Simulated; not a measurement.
Single-point calculation, with input and output: In15Ga16P32 (part 1 of 2)

System: In15Ga16P32 (defect cell, 63 atoms in the cell).
Method: DFT PBE, scalar-relativistic, plane waves, PAW, spin-polarised.

The structure derives from a Materials Project entry.

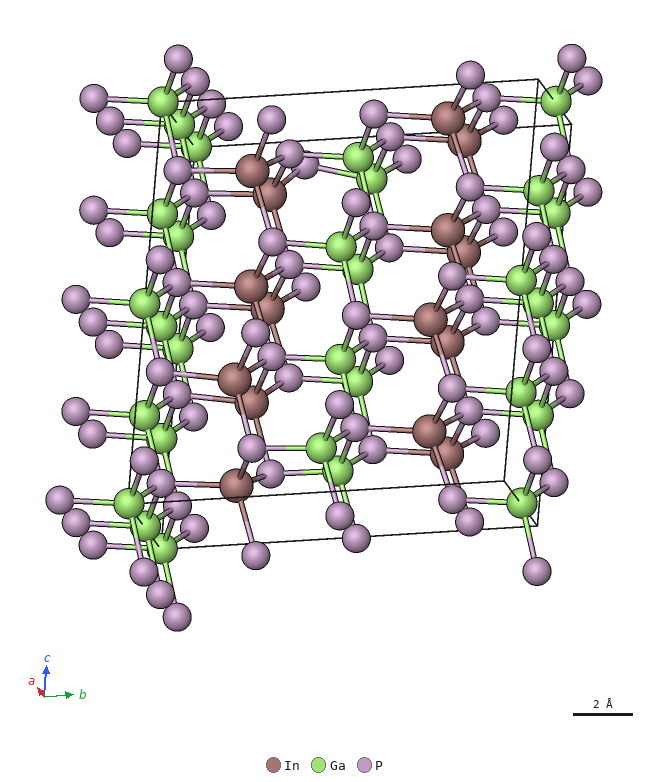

*The structure as given in the input (ball-and-stick view of the cell of the calculation, seen at an oblique angle; bonded neighbours outside the cell are drawn too). An atom can appear more than once, as a periodic image.*

The input
```yaml
crystal:
  lattice:
    - [8.109488, 1.0e-06, -1.0e-06]
    - [2.027372, 1.170504, -13.268686]
    - [0.0, 14.046044, -1.0e-06]
  atoms:
    - { symbol: In, position: [0.6858945759, 0.2553276169, 0.066621481] }
    - { symbol: In, position: [0.4337418916, 0.2521586747, 0.3017746649] }
    - { symbol: In, position: [0.5631248602, 0.7458960803, 0.1867527322] }
    - { symbol: In, position: [0.9404338244, 0.2515366276, 0.3021865929] }
    - { symbol: In, position: [0.062637209, 0.748607284, 0.1871645487] }
    - { symbol: In, position: [0.6874657695, 0.2494879464, 0.5624740986] }
    - { symbol: In, position: [0.8124432061, 0.7485540218, 0.4369956012] }
    - { symbol: In, position: [0.1876002095, 0.2489669852, 0.5628666903] }
    - { symbol: In, position: [0.3131443354, 0.7492361083, 0.4371226088] }
    - { symbol: In, position: [0.9498843075, 0.2524597541, 0.820414183] }
    - { symbol: In, position: [0.0627069024, 0.7477787478, 0.6888477408] }
    - { symbol: In, position: [0.4240255534, 0.252401909, 0.8206124419] }
    - { symbol: In, position: [0.5625229821, 0.7498478795, 0.687674951] }
    - { symbol: In, position: [0.3125325143, 0.7491155276, 0.9383147715] }
    - { symbol: In, position: [0.8131463928, 0.749856432, 0.9378451691], spin: 0.01 }
    - { symbol: Ga, position: [0.0011299417, 1.0034657322, 0.0009903729] }
    - { symbol: Ga, position: [0.4971424614, 1.0026642901, 0.0011321751] }
    - { symbol: Ga, position: [0.2498492816, 1.0018528731, 0.2472948584] }
    - { symbol: Ga, position: [0.3745207808, 0.4919735424, 0.1244960207] }
    - { symbol: Ga, position: [0.7493722423, 1.0001995426, 0.2482431584] }
    - { symbol: Ga, position: [0.8790234139, 0.4922229892, 0.1245045883] }
    - { symbol: Ga, position: [0.4995750442, 1.0010938709, 0.4984398998] }
    - { symbol: Ga, position: [0.6256009097, 0.4981936781, 0.3735742975] }
    - { symbol: Ga, position: [-2.57338e-05, 1.0000760431, 0.4989826356] }
    - { symbol: Ga, position: [0.1252166822, 0.4992661916, 0.3738933071] }
    - { symbol: Ga, position: [0.7494393415, 1.0021751719, 0.7503570253] }
    - { symbol: Ga, position: [0.8755978175, 0.4993660642, 0.6254595875] }
    - { symbol: Ga, position: [0.2495235163, 1.0007059906, 0.7509130432] }
    - { symbol: Ga, position: [0.3746508158, 0.4997802044, 0.6256750359] }
    - { symbol: Ga, position: [0.1271840098, 0.4920304107, 0.8789112121] }
    - { symbol: Ga, position: [0.6254970458, 0.5000929698, 0.8758238771] }
    - { symbol: P, position: [0.0449384042, 0.822674381, 0.0153259577], spin: 0.03 }
    - { symbol: P, position: [0.5441640669, 0.8218665603, 0.0153269174], spin: 0.03 }
    - { symbol: P, position: [0.2952645466, 0.8208276665, 0.2638708834], spin: 0.03 }
    - { symbol: P, position: [0.3876392162, 0.3143729948, 0.1258667879], spin: 0.02 }
    - { symbol: P, position: [0.7936690429, 0.8202974514, 0.2644077832] }
    - { symbol: P, position: [0.9539153011, 0.3146093954, 0.1262520228], spin: 0.01 }
    - { symbol: P, position: [0.5447765502, 0.8217815468, 0.5146795894] }
    - { symbol: P, position: [0.6702000175, 0.3190297729, 0.3858307386] }
    - { symbol: P, position: [0.0446784449, 0.8202976843, 0.5152844141] }
    - { symbol: P, position: [0.1701017108, 0.320043385, 0.3890546852] }
    - { symbol: P, position: [0.7943980712, 0.8226375852, 0.7650774936] }
    - { symbol: P, position: [0.9206546856, 0.3202512817, 0.6431677331] }
    - { symbol: P, position: [0.2942438539, 0.8213326279, 0.765306683] }
    - { symbol: P, position: [0.4187417547, 0.3205825106, 0.6430955454], spin: 0.01 }
    - { symbol: P, position: [0.1714541298, 0.3144532893, 0.9194295551], spin: 0.03 }
    - { symbol: P, position: [0.6698441442, 0.3211651995, 0.8903853651] }
    - { symbol: P, position: [0.2355624016, 0.0578559155, 0.0783021171], spin: 0.26 }
    - { symbol: P, position: [0.7350133185, 0.058668609, 0.0783549141] }
    - { symbol: P, position: [0.4855333037, 0.0568284118, 0.3274854516] }
    - { symbol: P, position: [0.6116637908, 0.550675226, 0.202475297], spin: 0.01 }
    - { symbol: P, position: [0.9858119456, 0.0557807385, 0.3276755881] }
    - { symbol: P, position: [0.1111641228, 0.5546713428, 0.2032661542], spin: 0.01 }
    - { symbol: P, position: [0.7358251082, 0.0556764595, 0.5782896952] }
    - { symbol: P, position: [0.8611677877, 0.5542121035, 0.4537777165] }
    - { symbol: P, position: [0.2359187983, 0.0550654808, 0.5788076192] }
    - { symbol: P, position: [0.3615210239, 0.5546017052, 0.4535211085], spin: 0.01 }
    - { symbol: P, position: [0.985743971, 0.0575724163, 0.8292099763] }
    - { symbol: P, position: [0.111382151, 0.5530142548, 0.7059781315], spin: 0.01 }
    - { symbol: P, position: [0.4848667242, 0.0572552458, 0.8292485839] }
    - { symbol: P, position: [0.611155325, 0.5558133242, 0.7039123383] }
    - { symbol: P, position: [0.3609300424, 0.5551583554, 0.9542171437], spin: 0.02 }
    - { symbol: P, position: [0.861889935, 0.5556164095, 0.9543187528], spin: 0.02 }
magnetization:
  spin_polarized: true
basis:
  ecutwfc: 420
  fft_grid_basis: typed
kpoints:
  mp_grid: { grid: [2, 1, 1] }
hamiltonian:
  xc: pbe
  pseudopotentials: { kind: paw }
scf:
  occupations: { method: gaussian, width: 0.05 }
  n_extra_bands: 23
output:
  forces: true
  stress: false
  eigenvalues: true
  bader: false
  write_density: false
  volumetric_format: npy
  populations: true
  band_densities:
    - { e_range: [-0.25, 0.25] }
    - { e_range: [-1.2, 0.0] }
    - { e_range: [0.0, 1.2] }
  dos:
    e_range: [-30, 8]
    de: 0.02
    method: { smearing: { sigma: 0.03, scheme: gaussian } }
    projected: { site_lists: { Ga: [Ga], In: [In], P: [P] } }
checkpoint:
  read: start.run
  write: ck
  compress: false
  write_wavefunctions: false
  write_every: 100000
```

Machine: 8 threads of Arm Neoverse V2, 24 GiB of memory available, shared host.

Launch command:
```bash
dft run input.yaml --threads 8 --pin off --max-ram 16384MiB --backend cpu --events-out ev --progress --plain --runs-dir out
```

The program's output
```
Warning: the band count 305 (scf.n_extra_bands) hosts the net moment |M| = 0.5100 μB (N_el = 563) but caps the reachable moment at 2·n_bands − N_el = 47.0000 μB, below the 345 bands that the automatic rule leaves for it — a moment growing past the seed, or the majority channel's smearing tail, pins there with fewer empty majority states than that count leaves; raise or omit scf.n_extra_bands unless the cap is intended
Warning: checkpoint.read: spin seed differs: saved 9ce22a415902…, current e8caa231b444…; the loaded state replaces the seed-built initial guess (but the starting_ns of a DFT+U solve that opens without the state's occupation matrices), so the run may converge into the producing seed's basin, or, where the symmetry group that follows from this deck's starting moments and starting_ns does not hold the saved magnetisation, lose that magnetisation at its first build. Where atoms have moved since the state was saved, this difference can also decide whether moments are moved with them. A self-consistent run of this deck without the state starts from its starting moments and, under a DFT+U term, its starting_ns
scf.n_extra_bands = 23 over 282 filled bands (N_el = 563.0): the run solves 305 bands
Engine: dft, aarch64-unknown-linux-gnu
Pseudopotentials: kind: paw
Pseudopotential: In, paw, valence charge 13, recommended cutoff 420 eV (normal), In.paw
Pseudopotential: Ga, paw, valence charge 13, recommended cutoff 420 eV (normal), Ga.paw
Pseudopotential: P, paw, valence charge 5, recommended cutoff 420 eV (normal), P.paw
Functional definition: PBE
  parameter kappa = 0.804
  parameter beta = 0.06672455060314922
  exchange = pbe_x(kappa = kappa, mu = beta*pi^2/3)
  correlation = pbe_c(beta = beta)
Crystal: 63 atoms, lattice volume = 1511.386 Å³
Basis set: ecut = 420 eV, 29543 PW (Γ), exchange–correlation on 120×192×192 points (8 copies of the dense FFT grid, shifted against one another)
Bands: 305, of which v1, the nominal top of the filled ones, is band 282 counted from 1 (281 counted from 0)
Symmetry: 1 space group operations
Space group: P1 (ITA 1), of the structure as read, at distance tolerance 1.1e-4 Å
Magnetic group: BNS 1.1 (UNI 1), of the structure as read, at distance tolerance 1.1e-4 Å
k-points: 2
Non-local potential: In, projectors of the file, l = 0: 2, l = 1: 2, l = 2: 2, l = 3: 2
Non-local potential: Ga, projectors of the file, l = 0: 2, l = 1: 2, l = 2: 3, l = 3: 1
Non-local potential: P, projectors of the file, l = 0: 2, l = 1: 2, l = 2: 2
PAW form: soft (Blöchl's): semilocal exchange-correlation on the pseudo side does not see the compensation charge
PAW one-centre angular grid: In, 590 points (default); XC on 64 Gauss nodes
PAW one-centre angular grid: Ga, 590 points (default); XC on 64 Gauss nodes
PAW one-centre angular grid: P, 110 points (default); XC on 64 Gauss nodes
Initial density: read from a saved state, or passed on in memory by an earlier SCF of this step, an earlier step, the calling program or the single point that the run made first
Stability of the state it starts from, as read at its close in the collinear treatment: not read negative (Ritz values of 1 − χ₀K, real part plus size of imaginary part, from 0.61 to 0.62, by its mixing steps under no symmetry); its run was given moments
Starting moments: Σ|m| = 0.51 μB on 15 of 63 sites; this step starts from the density that it was given
Initial wavefunctions: pseudopotential atomic-orbital guess
Functional: x = pbe(κ = 0.804, μ = 0.2195149727645171), c = pbe(β = 0.06672455060314922)
iter 1 solved again at ethr=3.91e-7 eV; its pass at ethr=3.10e-3 eV (dr2=2.20e-3 eV) is discarded
SCF iter   1: F=—  HF=-168692.417288 eV  |F-HF|=—  |Δ(HF+E_count)|=         —  Δρ=5.74e-7 (↑5.74e-7 ↓5.69e-7)  dr2=2.42e-8  dr2_m=2.08e-10  M=0.999 μB ∫|m|=1.126 μB  β_m=0.30  ethr=3.91e-7  ⟨swp⟩=4.0  Hψ=9180  notcnv=0
eigensolver tolerance schedule: the retry pair's looser diagonalisation over-reported the residual by 90969.82 of it (diagonalisation noise at an unbounded share of the residual, at the tolerance the schedule requests for it); recorded, not acted on — ethr = c·dr2/N_el stays at c = 1.0e-1
preconditioner: auto → Resta (q_TF=auto, 2.314 Å⁻¹)  ε∞=4.5  [insulator: Δε(μ)=0.221 eV  Ē_g=12.199 eV  σ=0.050 eV  W_gap=1.00  n_scr=304 (ndim 8)  ℏωp=22.7 eV  f_vac=0.015  D(μ)=0.10/eV (n_scr^D=0)  ε∞_Penn≈4.5]
spin=Collinear: Resta preconditioning applied to the charge; magnetization (m = ρ↑ − ρ↓) channel mixes plain (no charge-response kernel on spin).
SCF iter   2: F=—  HF=-168692.417366 eV  |F-HF|=—  |Δ(HF+E_count)|=   7.89e-5  Δρ=2.82e-7 (↑2.59e-7 ↓2.82e-7)  dr2=7.01e-9  dr2_m=1.20e-10  M=0.999 μB ∫|m|=1.126 μB  β_m=0.25  ethr=4.30e-12  ⟨swp⟩=9.2  Hψ=6418  notcnv=0
SCF iter   3: F=-168692.417366 eV  HF=-168692.417366 eV  |F-HF|=1.92e-9  |Δ(HF+E_count)|=   1.40e-9  Δρ=1.91e-7 (↑1.79e-7 ↓1.91e-7)  dr2=2.44e-9  dr2_m=1.04e-10  M=0.999 μB ∫|m|=1.126 μB  ethr=1.25e-12  ⟨swp⟩=1.0  Hψ=3133  notcnv=0
SCF 1 converged in 3 iterations: F = -168692.417366 eV  dr2 = 2.44e-9
  greatest PAW one-centre occupation: 0.995 electrons in one spin orbital (limit 2), on the Ga atom at site 17 (counted from 0), in its partial waves of l = 2
NSCF: frozen V_eff on 2 k-points
SCF converged after 3 iterations
Magnetization: 0.9991 μB (281.9995 up, 281.0005 down)
Absolute magnetization: 1.1292 μB (∫|ρ↑−ρ↓|, with the PAW one-centre terms)
Spin contamination: 0.0043 ħ² per cell (⟨S²⟩ above its minimum at these occupations)
Per-site moments (μB) at R_I (Å): [(0.0001304567920420251, 1.0529070648968533), (0.00032141065676257293, 1.0511203080150688), (0.00020165127933461833, 1.0430265492480815), (0.00033654916532763955, 1.051994477138003), (0.0006393108834217262, 1.0419698963719852), (-2.6067953966303992e-5, 1.0516804860435203), (-1.3993748002444438e-5, 1.0421463103741033), (0.0002625174605745792, 1.0470918424283586), (0.002538363786617417, 1.044214988069917), (0.00021436350234706785, 1.0521298797652785), (0.0009086320282456656, 1.0440394959082444), (0.0008490644717058565, 1.0521838512005), (0.0004232288460190179, 1.0437001261106211), (0.0010640289341649711, 1.0433651137439188), (0.005035785370817732, 1.0447977150557728), (0.0011173179664827383, 0.9895512031260395), (0.0004216820999050102, 0.9895978137487801), (0.0014655194087187307, 0.9908489891551813), (0.0032109923036082633, 0.9807743946306132), (0.0005817925393390347, 0.9846900865667099), (0.002478839987166646, 0.9803953282019786), (-4.18217035807694e-6, 0.9814655955399548), (0.00018992122643144186, 0.9807462688277602), (4.980417554564465e-5, 0.9840168560241344), (0.0002678878397089656, 0.9809469834385065), (-0.00019127433564682648, 0.9826699924591126), (0.00019411237803740517, 0.9804877562892363), (0.00037792542000769186, 0.9817754527054672), (0.00024915215128585146, 0.9809173603591165), (0.004592176624414493, 0.9832969064903663), (0.00017202684034160772, 0.9793341766889567), (0.031316727667783616, 0.9895512031260395), (0.02732093095218306, 0.9895978137487801), (0.03280391426354151, 0.9908489891551813), (0.016955124608789923, 0.9807743946306132), (0.0015873052793878737, 0.9846900865667099), (0.01158856509459639, 0.9803953282019786), (0.0012265108608915832, 0.9814655955399548), (0.0017016529559799782, 0.9807462688277602), (0.004416871278076849, 0.9840168560241344), (0.0038580370764401887, 0.9809469834385065), (0.001576104250035372, 0.9826699924591126), (0.0011759644455699514, 0.9804877562892363), (0.003549103142736891, 0.9817754527054672), (0.0050207497774982495, 0.9809173603591165), (0.027028094679260463, 0.9832969064903663), (0.0026985959361399093, 0.9793341766889567), (0.2561263722124531, 1.000228431729784), (0.0028375940500976063, 1.0082371600674398), (0.004296797876358588, 1.010732305513584), (0.011965783100755443, 1.0078135739101344), (0.004742461441902667, 1.0126449704582567), (0.013875187254265, 1.0085327536471864), (-0.0001414120693701681, 1.0134961677762364), (0.0019895865935740105, 1.013712458391202), (0.0037558416955183593, 1.0136182925567816), (0.010737805479707074, 1.0149429302688844), (0.0032639309057222376, 1.0125614904292455), (0.007812643675508811, 1.011730783006046), (0.004792004545547059, 1.0118355163491142), (0.0010742687330282824, 1.0134391713269453), (0.01594918209875335, 1.0128534532000424), (0.017650140301095074, 1.01252899925429)]
Free energy (F): -168692.417366 eV
Harris-Foulkes:  -168692.417366 eV  (|F-HF|=1.92e-9)
Internal energy: -168692.417245 eV  (E = F + TS)
E sigma→0 (E₀):  -168692.417306 eV
Entropy (-TS):   -0.000121 eV (-0.002 meV/atom)
Fermi energy:    6.396081 eV
--- Per-component energies (eV) ---
  E_band       = -2064.567052
  E_kinetic    = 7696.237791
  E_local      = -58189.610891  (includes V_loc(G=0)·N_el)
  E_nonlocal   = 13396.208887
  E_hartree    = 25385.033827
  E_xc         = -6271.647090
  E_vxc        = -4321.775055  (∫ρ·V_xc dr)
  E_paw        = -112390.462627  (= ΣΔE_a)
  E_vpaw       = -11415.686969  (= ΣTr[D̂ρ^β])
  E_aug_tail   = -0.001334  (compensation charges beyond the density's cutoff)
  E_ewald      = -38318.175807
  E_smearing   = -0.000121  (= −TS)
  E_closure    = 0.000000  (closes the sum)
  Σ components = -168692.417366   (vs F -168692.417366, Δ=0.00e0)
--- Forces (eV/Å), atoms counted from 1 ---
  atom   1  In    -0.00182539     0.00539171    -0.01284678
  atom   2  In    -0.00867226     0.00290593     0.00228619
  atom   3  In    -0.00189359     0.00079864     0.00663883
  atom   4  In     0.01162639    -0.00134909     0.00626145
  atom   5  In    -0.00094993     0.00648867    -0.01393466
  atom   6  In     0.00179441     0.00018713    -0.00069145
  atom   7  In     0.00252956    -0.00017753     0.00069952
  atom   8  In    -0.00128954    -0.00508274    -0.00647984
  atom   9  In    -0.00165153    -0.00126561     0.00427097
  atom  10  In    -0.00205689    -0.00665508    -0.00150478
  atom  11  In    -0.00320073    -0.00122931     0.00020285
  atom  12  In     0.00483645    -0.01566566     0.00225305
  atom  13  In     0.00231382    -0.00377678    -0.00793003
  atom  14  In     0.00065767     0.00347193    -0.00320935
  atom  15  In    -0.00064747    -0.00106773    -0.00641574
  atom  16  Ga    -0.01494273    -0.00899160    -0.00249150
  atom  17  Ga     0.01470039    -0.00493221    -0.00078153
  atom  18  Ga     0.00147709     0.01665241     0.00224271
  atom  19  Ga     0.00130242    -0.00402183    -0.01376935
  atom  20  Ga    -0.00008136    -0.00087113    -0.00096999
  atom  21  Ga    -0.00122757    -0.00207594    -0.00657132
  atom  22  Ga    -0.00151873    -0.00216148     0.00033895
  atom  23  Ga     0.00031890     0.00717894     0.00758298
  atom  24  Ga     0.00116591    -0.00270254    -0.00518174
  atom  25  Ga    -0.00053368     0.00214017     0.00199776
  atom  26  Ga     0.00088494    -0.00634986    -0.00690018
  atom  27  Ga    -0.00095461    -0.00761438     0.00304200
  atom  28  Ga    -0.00257319     0.00600006     0.00652451
  atom  29  Ga     0.00150651    -0.00917431    -0.00011055
  atom  30  Ga     0.00045864    -0.01368172    -0.02306828
  atom  31  Ga    -0.00068292     0.00980557     0.00044368
  atom  32  P      0.00763516    -0.00286432     0.00634069
  atom  33  P     -0.00705953     0.00025919     0.00275999
  atom  34  P     -0.00128476    -0.00505194     0.00239201
  atom  35  P      0.00218951     0.01694854     0.00656289
  atom  36  P      0.00265233    -0.00041582     0.00837943
  atom  37  P     -0.00406528     0.02176673     0.00596493
  atom  38  P      0.00126893     0.00553809     0.00292398
  atom  39  P     -0.00106008     0.00650081    -0.00677652
  atom  40  P     -0.00095290     0.00249804     0.00569110
  atom  41  P     -0.00080295    -0.01448199     0.00076732
  atom  42  P      0.00174668     0.00156158     0.00915351
  atom  43  P     -0.00191335     0.00067902    -0.00119714
  atom  44  P     -0.00056776    -0.00102687     0.00074294
  atom  45  P     -0.00144515     0.00078440     0.00582782
  atom  46  P     -0.00559839     0.01022895     0.01837384
  atom  47  P      0.00467202    -0.01141662     0.00710959
  atom  48  P     -0.00084079     0.00033803     0.00526245
  atom  49  P      0.00169399    -0.00615832    -0.00448525
  atom  50  P     -0.00840002    -0.00531512    -0.00313742
```

Run time: the run behind this (63 atoms in its input, 3 SCF iterations) took 2.7 min of wall time on 8 threads of Arm Neoverse V2. The machine was shared with other jobs. The program was a development build.
